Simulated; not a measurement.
# Bi: 6 runs along one coordinate

System: Bi (4 atoms in the cell).
Method: Kohn-Sham DFT of a periodic cell, PBE, built-in PAW, no spin polarisation.

The 6 runs differ only in the geometry, by an even scaling of the cell at fixed fractional positions. The structure derives from a Materials Project entry.

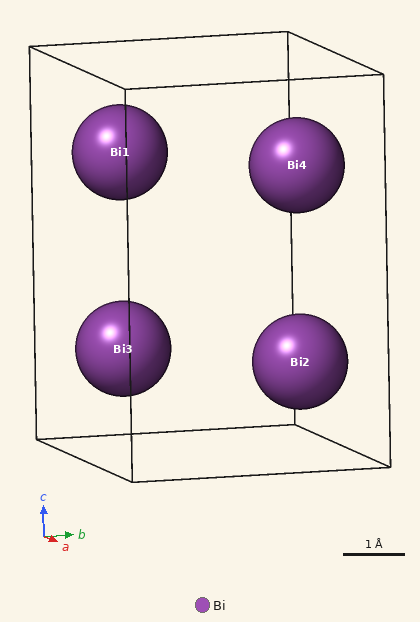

Figure 1. The structure of run 4 (spheres-only view of the cell of the calculation, seen slightly off an axis; atoms are numbered from 1 in the order of the input).

## Input of run 4
```yaml
crystal:
  lattice:
    - [4.6584121839, 0.0, 0.0]
    - [0.0, 4.52638858, 0.0]
    - [-0.3459734563, 0.0, 6.5119480672]
  atoms:
    - { symbol: Bi, position: [0.25137492, 0.25, 0.74873338] }
    - { symbol: Bi, position: [0.74862508, 0.75, 0.25126662] }
    - { symbol: Bi, position: [0.24988769, 0.25, 0.24888033] }
    - { symbol: Bi, position: [0.75011231, 0.75, 0.75111967] }
hamiltonian:
  xc: pbe
  pseudopotentials: { kind: paw }
kpoints:
  mp_grid: { grid: [6, 6, 4] }
scf:
  occupations: { method: fermi_dirac, width: 0.05 }
output:
  forces: true
  stress: true
  eigenvalues: true
```

Command:
```bash
dft run input.yaml --threads 2 --pin off --max-ram 5632MiB --backend cpu --events-out ev --progress --plain --runs-dir out
```

Lattice vectors (Å) and fractional positions of run 4:
```
   4.658412    0.000000    0.000000
   0.000000    4.526389    0.000000
  -0.345973    0.000000    6.511948
Bi  0.251375  0.250000  0.748733
Bi  0.748625  0.750000  0.251267
Bi  0.249888  0.250000  0.248880
Bi  0.750112  0.750000  0.751120
```

Run 2 differs from it as follows:
```diff
-    - [4.6584121839, 0.0, 0.0]
-    - [0.0, 4.52638858, 0.0]
-    - [-0.3459734563, 0.0, 6.5119480672]
+    - [4.5954529501, 0.0, 0.0]
+    - [0.0, 4.4652136676, 0.0]
+    - [-0.3412975661, 0.0, 6.4239379803]
```

## Results, with one run withheld

```csv
run,volume per atom (Å³),"free energy per atom, from the lowest run given (meV)",pressure (GPa)
1,32.268,39.67,4.82
2,32.954,?,?
3,33.641,9.89,2.23
4,34.327,2.73,1.13
5,35.014,0.00,0.16
6,36.387,6.03,−1.50
```

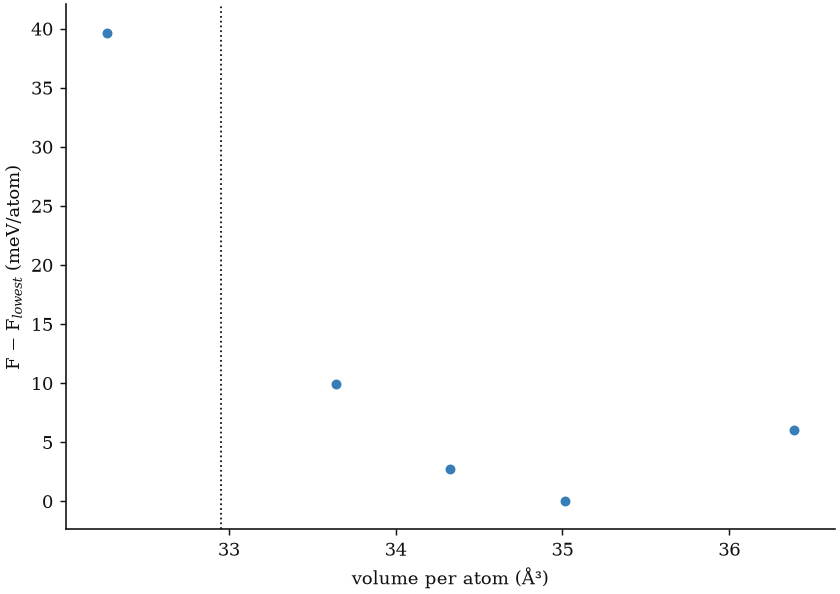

Figure 2. Free energy per atom of the runs given; the dotted line marks run 2.

What should run 2 give?

A cubic polynomial in V^(−2/3) (the Birch–Murnaghan form), fitted to the 5 runs given, misses them by under 0.01 meV per atom. With x = V^(−2/3) − 0.09476 Å⁻², it reads F = 3.0618 + 4078.4 x + 1.3402e+06 x² + 4.7434e+06 x³ (meV per atom). At run 2 it gives 22.02 meV per atom, and the run itself gives 22.01. The slope of the fit gives a pressure −dF/dV of 3.45 GPa there, and the run prints 3.45 GPa. The fit has its minimum at 35.131 Å³ per atom, where V d²F/dV² gives 46.4 GPa. Cell shape and fractional positions are held, so this is the stiffness under even scaling; the relaxed bulk modulus wasn't computed.

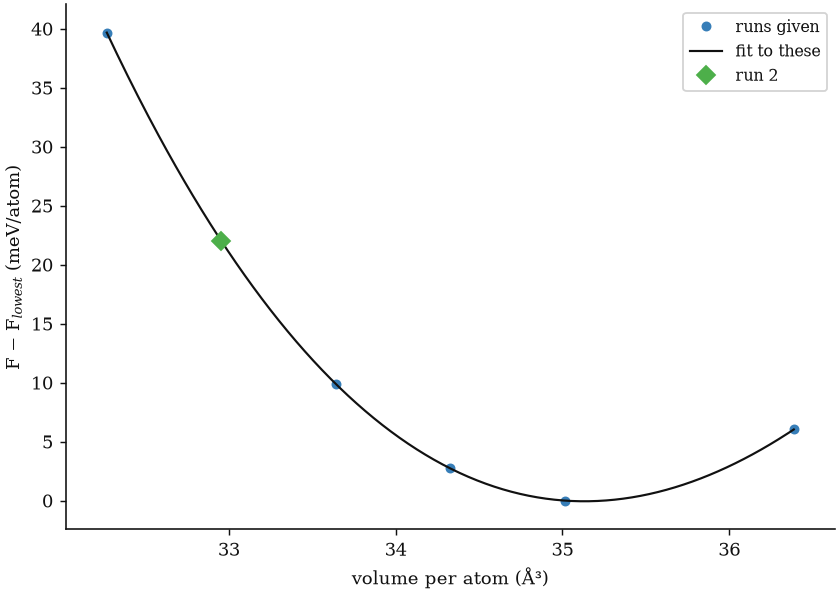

Figure 3. The fit and the withheld run.

## Output, shortened to warnings, some set-up lines, iterations and results (run 2)
```
Basis set: ecut = 420 eV, 2571 PW (Γ), exchange–correlation on 64×60×90 points (8 copies of the dense FFT grid, shifted against one another)
Symmetry: 4 space group operations
k-points: 56 of 144
Initial density: superposition of atomic densities (neutral atoms: chi_scale 0, normalization atom), corrected by the library's trained network
[...]
SCF iter   1: F=—  HF=-49585.907711 eV  |F-HF|=—  |Δ(HF+E_count)|=         —  Δρ=7.05e-4  dr2=5.67e-4  ethr=1.77e-3  ⟨swp⟩=7.7  Hψ=20088  notcnv=0  defer=89
SCF iter   2: F=—  HF=-49585.907524 eV  |F-HF|=—  |Δ(HF+E_count)|=   1.86e-4  Δρ=4.87e-4  dr2=3.16e-4  ethr=9.44e-7  ⟨swp⟩=2.7  Hψ=4688  notcnv=0  defer=151
SCF iter   3: F=—  HF=-49585.907651 eV  |F-HF|=—  |Δ(HF+E_count)|=   1.27e-4  Δρ=1.58e-4  dr2=2.40e-5  ethr=5.27e-7  ⟨swp⟩=2.0  Hψ=3820  notcnv=0  defer=151
SCF iter   4: F=—  HF=-49585.907627 eV  |F-HF|=—  |Δ(HF+E_count)|=   2.39e-5  Δρ=6.91e-5  dr2=6.05e-6  ethr=4.00e-8  ⟨swp⟩=2.9  Hψ=4026  notcnv=0  defer=151
SCF iter   5: F=—  HF=-49585.907628 eV  |F-HF|=—  |Δ(HF+E_count)|=   1.24e-6  Δρ=2.72e-5  dr2=1.20e-6  ethr=1.01e-8  ⟨swp⟩=2.0  Hψ=3782  notcnv=0  defer=151
SCF iter   6: F=—  HF=-49585.907628 eV  |F-HF|=—  |Δ(HF+E_count)|=   1.27e-8  Δρ=8.81e-6  dr2=1.14e-7  ethr=2.01e-9  ⟨swp⟩=3.0  Hψ=3913  notcnv=0  defer=151
SCF iter   7: F=-49585.907628 eV  HF=-49585.907628 eV  |F-HF|=4.29e-10  |Δ(HF+E_count)|=  5.60e-10  Δρ=1.20e-6  dr2=2.45e-9  ethr=1.67e-10  ⟨swp⟩=12.0  Hψ=11880  notcnv=0
SCF 1 converged in 7 iterations: F = -49585.907628 eV  dr2 = 2.45e-9
SCF converged after 7 iterations
Free energy (F): -49585.907628 eV
Harris-Foulkes:  -49585.907628 eV  (|F-HF|=4.29e-10)
Internal energy: -49585.884357 eV  (E = F + TS)
E sigma→0 (E₀):  -49585.895993 eV
Entropy (-TS):   -0.023272 eV (-5.818 meV/atom)
Fermi energy:    10.716044 eV
--- Per-component energies (eV) ---
  E_band       = -382.136847
  E_kinetic    = 1211.576665
  E_local      = -5973.297187  (includes V_loc(G=0)·N_el)
  E_nonlocal   = 2238.495473
  E_hartree    = 1931.667317
  E_xc         = -605.815152
  E_vxc        = -578.042172  (∫ρ·V_xc dr)
  E_paw        = -42652.800316  (= ΣΔE_a)
  E_vpaw       = -1144.206206  (= ΣTr[D̂ρ^β])
  E_aug_tail   = -0.001735  (compensation charges beyond the density's cutoff)
  E_ewald      = -5735.709422
  E_smearing   = -0.023272  (= −TS)
  E_closure    = -0.000000  (closes the sum)
  Σ components = -49585.907628   (vs F -49585.907628, Δ=0.00e0)
--- Forces (eV/Å), atoms counted from 1 ---
  atom   1  Bi    -0.00724059     0.00000000    -0.00102858
  atom   2  Bi     0.00724059     0.00000000     0.00102858
  atom   3  Bi    -0.00817621     0.00000000    -0.00153270
  atom   4  Bi     0.00817621     0.00000000     0.00153270
  max |Σ_I F_I| component: 1.73e-18 eV/Å
--- Stress (GPa, compression-positive) ---
        2.735591       0.000000       0.172812
        0.000000       3.276202       0.000000
        0.172812       0.000000       4.338473
  P = ⅓ Tr σ = 3.4501 GPa (34.501 kbar)
```

Notes: Spin–orbit coupling is left out, which matters for Bi.

Cost: 6 timed runs behind this (PBE single point; inputs of 4 atoms) needed 11 to 13 s of wall time each (median 12 s), on 2 threads of Arm Neoverse V1. The hosts were shared with other jobs. The program was a development build.
